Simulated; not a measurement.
Single-point calculation of MoCl5 (part 1 of 2)

The run: single-point calculation of MoCl5 (molecule in a box, 6 atoms in the cell). Method and program: DFT PBE+D3(BJ), scalar-relativistic, plane waves, PAW, spin-polarised.

The structure derives from an entry of the Crystallography Open Database. It belongs to a series of runs on one base structure; here: the molecular layer at its places in the relaxed adsorbed structure. Figures and captions count atoms from 1; the log counts them from 0 in places.

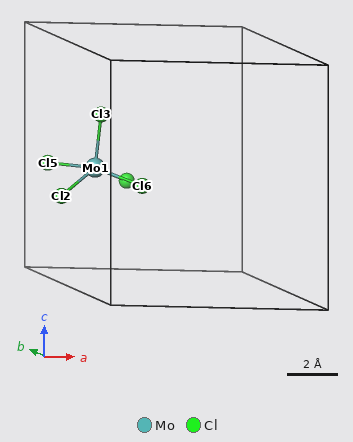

The input geometry (ball-and-stick view of the cell of the calculation, with the vacuum cut short, seen slightly off an axis; atoms are numbered from 1 in the order of the input). Near neighbours in the crystal (not all of them lie inside the picture): Mo has 5 Cl at 2.23 to 2.45 Å; Cl has 1 Mo at 2.23 to 2.45 Å.

## Input
```yaml
crystal:
  lattice:
    - [8.8578477482, 0.0, 0.0]
    - [-4.4289238741, 7.6711211728, 0.0]
    - [0.0, 0.0, 26.6242018006]
  atoms:
    - { symbol: Mo, position: [1.0861109603, 0.4005612344, 0.60991274], spin: 1.0 }
    - { symbol: Cl, position: [0.8346617435, 0.1566677758, 0.5787212298] }
    - { symbol: Cl, position: [1.1089335707, 0.3880815451, 0.6931773595] }
    - { symbol: Cl, position: [1.3297724686, 0.6486181959, 0.5768830204] }
    - { symbol: Cl, position: [0.9313157295, 0.5600022775, 0.6068971882] }
    - { symbol: Cl, position: [1.2403346662, 0.2418264022, 0.5922835968] }
basis:
  ecutwfc: 420
kpoints:
  mp_grid: { grid: [2, 2, 1] }
hamiltonian:
  xc: pbe
  dispersion: d3bj
scf:
  occupations: { method: gaussian, width: 0.05 }
output:
  forces: true
  eigenvalues: true
  populations: true
  write_density: true
  volumetric_format: npy
magnetization:
  spin_polarized: true
efield:
  axis: 3
  dipole_correction: true
  ramp_width: 0.04
```

Machine: 4 threads of AMD EPYC (Zen 5), 16 GiB of memory available, shared host.

Run as:
```bash
dft run input.yaml --threads 4 --pin off --max-ram 12288MiB --backend cpu --events-out ev --progress --plain --runs-dir out
```

## Log
```
Engine: dft, x86_64-unknown-linux-gnu
Pseudopotentials: kind: paw
Pseudopotential: Mo, paw, valence charge 14, recommended cutoff 420 eV (normal), Mo.paw
Pseudopotential: Cl, paw, valence charge 7, recommended cutoff 420 eV (normal), Cl.paw
Functional definition: PBE
  parameter kappa = 0.804
  parameter beta = 0.06672455060314922
  exchange = pbe_x(kappa = kappa, mu = beta*pi^2/3)
  correlation = pbe_c(beta = beta)
Crystal: 6 atoms, lattice volume = 1809.104 Å³
Basis set: ecut = 420 eV, 35411 PW (Γ), exchange–correlation on 120×120×360 points (8 copies of the dense FFT grid, shifted against one another)
Bands: 31, of which v1, the nominal top of the filled ones, is band 25 counted from 1 (24 counted from 0)
Symmetry: 1 space group operations
k-points: 4
Non-local potential: Mo, projectors of the file, l = 0: 3, l = 1: 2, l = 2: 2, l = 3: 1
Non-local potential: Cl, projectors of the file, l = 0: 2, l = 1: 2, l = 2: 2
PAW form: soft (Blöchl's): semilocal exchange-correlation on the pseudo side does not see the compensation charge
PAW one-centre angular grid: Mo, 590 points (default); XC on 64 Gauss nodes
PAW one-centre angular grid: Cl, 110 points (default); XC on 64 Gauss nodes
Initial density: superposition of atomic densities (neutral atoms: chi_scale 0, normalization atom)
Starting moments: Σ|m| = 1 μB on 1 of 6 sites
Initial wavefunctions: pseudopotential atomic-orbital guess
Functional: x = pbe(κ = 0.804, μ = 0.2195149727645171), c = pbe(β = 0.06672455060314922)
```

Timing: the PBE+D3(BJ) single point behind this (6 atoms in its input) needed 11 s of wall time on 4 threads of AMD EPYC 9R45 (Zen 5). The machine was shared, and the program was a development build.
